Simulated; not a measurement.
SnBr2: single-point calculation

SnBr2, multiplicity 7, computed with UKS LC-wPBE/ANO-RCC-VTZP.

Some settings of this run were made unusual or wrong on purpose. The geometry comes from this level: PBE0-D4/def2-TZVP. Figures and captions count atoms from 1; the log counts them from 0 in places.

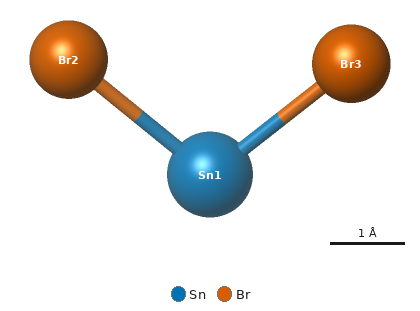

The structure (ball-and-stick view, seen at a tilt; atoms are numbered from 1 in the order of the input). Sticks mark near contacts.

### The input
```yaml
crystal:
  periodic: [false, false, false]
  atoms:
    - {symbol: Sn, position_ang: [0.004993, -0.007059, -1.088981]}
    - {symbol: Br, position_ang: [1.913398, -0.018619, 0.553413]}
    - {symbol: Br, position_ang: [-1.918381, 0.025678, 0.535568]}
basis:
  gaussian: {orbitals: ANO-RCC-VTZP}
magnetization: {spin_polarized: true, initial_magnetization: 6}
hamiltonian: {xc: {name: LC-wPBE}}
output: {forces: true}
```

Machine: 4 threads of Arm Neoverse V2, 23 GiB of memory available, shared host.

Command:
```bash
dft run in.yaml --threads 4 --pin off --events-out ev --progress --plain --max-ram 3916MiB
```

### What the program printed
```
Functional definition: LC-wPBE
  name "LC-wPBE"
  cite "Vydrov & Scuseria, J. Chem. Phys. 125, 234109 (2006) doi:10.1063/1.2409292"
  cite "Heyd & Scuseria, J. Chem. Phys. 120, 7274 (2004) doi:10.1063/1.1668634"
  cite "Ernzerhof & Perdew, J. Chem. Phys. 109, 3313 (1998) doi:10.1063/1.476928"
  cite "Perdew, Burke & Ernzerhof, Phys. Rev. Lett. 77, 3865 (1996) doi:10.1103/PhysRevLett.77.3865"
  parent pbe
  parameter omega = 0.4/bohr
  exchange = pbe_x_sr(omega) + exact_x_lr(omega)
  correlation = pbe_c
1466 factors; their error is unknown
303 factors; integrals over basis functions are off by at most 1.0e-4 eV
mean field evaluation 1: about -309869.2141 eV, gradient 1.6e1 eV
mean field evaluation 2: about -309870.7236 eV, gradient 1.4e1 eV
mean field evaluation 4: about -309871.5107 eV, gradient 1.5e0 eV
mean field evaluation 8: about -309871.6074 eV, gradient 2.6e-1 eV
mean field evaluation 16: about -309871.5609 eV, gradient 5.8e-3 eV
mean field evaluation 32: about -309873.2338 eV, gradient 6.9e-4 eV
mean field evaluation 64: about -309873.2320 eV, gradient 2.2e-2 eV
mean field -309873.23375808 eV, -11387.6313009879 hartree, gradient 1.5e-9 eV, S^2 12.012862; 5 other end points of the search recorded, 0 dependent functions left out
the calculation of the forces begins
reference -309873.23375809 eV, -11387.6313009883 hartree; 63, 57 occupied and 91, 97 virtual orbitals, 1466 factors
WARN: the results are in doubt because the forces break the atoms' symmetry
Total energy: -309873.23375809 eV, -11387.6313009883 hartree
Relativity: scalar
Atom 0 at     0.004993    -0.007059    -1.088981 Å, force    -0.061417    -0.036416    -5.774969 eV/Å
Atom 1 at     1.913398    -0.018619     0.553413 Å, force     3.683580    -0.023780     2.941958 eV/Å
Atom 2 at    -1.918381     0.025678     0.535568 Å, force    -3.622163     0.060196     2.833011 eV/Å
Dipole moment:     0.013799     0.005148     0.825615 e Å
In doubt: the forces break the atoms' symmetry
```

### What the run reported

| quantity | value |
| --- | --- |
| outcome | converged |
| total energy | −309873.2338 eV |
| ⟨S²⟩ | 12.013 |
| SCF solution under orbital rotations | stable |
| largest force (length of the vector) | 5.775 eV/Å |
| dipole moment | 3.97 D |
| wall time | 40 s (CPU time 2.5 min) |
| peak memory | 0.84 GiB |

### Diagnosis

This input holds a deliberate fault: spin. The program still converged, but the numbers can't be taken as results for the intended system.
